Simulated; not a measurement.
# How HfS₂ refracts light

HfS₂, trigonal, space group P3̄m1 (No. 164), a = 3.640 Å and c = 6.056 Å. The program computed the response with PBE, from independent transitions between the bands, on a mesh of 6 × 6 × 3 k-points, with Gaussian lines of 0.47 eV full width. The curves follow from the dielectric function for the field across the optic axis.

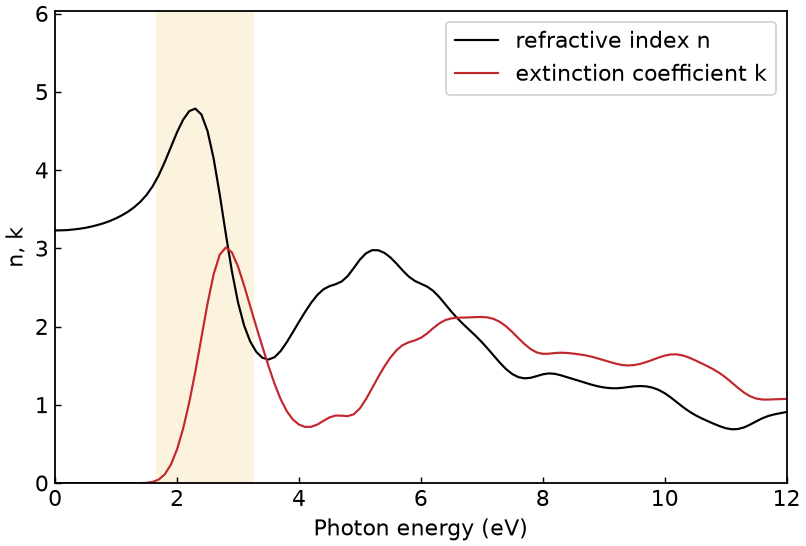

Far below the gap n is 3.23, and at 1 eV it has grown to 3.39. The smallest vertical gap on the mesh is 1.97 eV. n is largest at 2.3 eV, with 4.79. k, which sets how fast the wave dies away, is largest at 2.8 eV (3.01). Visible light is shaded.

Small bumps, above all near the onset, can be left over from the k-mesh. The attraction between electron and hole is left out; it would move strength to lower energies. Local fields are left out too. The smallest gap of all, 1.26 eV on the mesh, is indirect; the weak absorption that sets in there needs phonons and is missing here. Two errors of the gap work against each other: PBE as a rule makes it too small, and leaving out spin–orbit coupling, which is sizeable for Hf, as a rule makes it too large.

Cost of the run (SCF and optical response, PBE, HfS2, 3 atoms, k-mesh 6×6×3, cutoff 420 eV, dense mesh 6×6×3): 7.1 s of wall time on 16 threads of Arm Neoverse V2, shared host.
